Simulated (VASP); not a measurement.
# Band structure of InSe

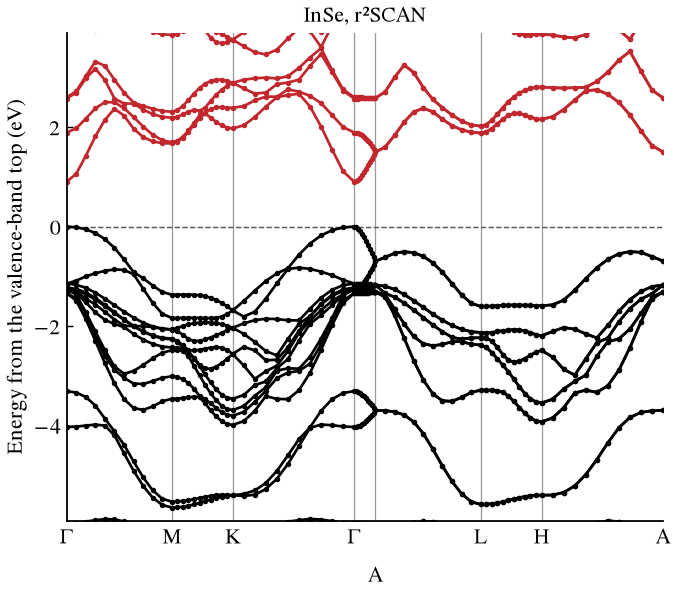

InSe, hexagonal, space group P6₃/mmc (No. 194), with a = 4.045 Å and c = 17.339 Å. The plot shows bands calculated in VASP with the r²SCAN functional (6 × 6 × 2 k-points). Dots are the computed points. Zero is the top of the valence band.

Both band edges lie at Γ on this path. The gap is 0.90 eV and direct on this path, to within 0.01 eV. The uppermost set of filled bands, 12 in number, spans 5.6 eV on these lines. Spin–orbit coupling is left out; with In in the crystal it would split and shift some of these bands, gaps included.

Measured cost: 9.8 min on 4 MPI ranks of Intel Xeon 6975P-C (Granite Rapids), shared host (VASP, SCF and bands, r2SCAN, InSe, 8 atoms, k-mesh 6×6×2, cutoff 400 eV).
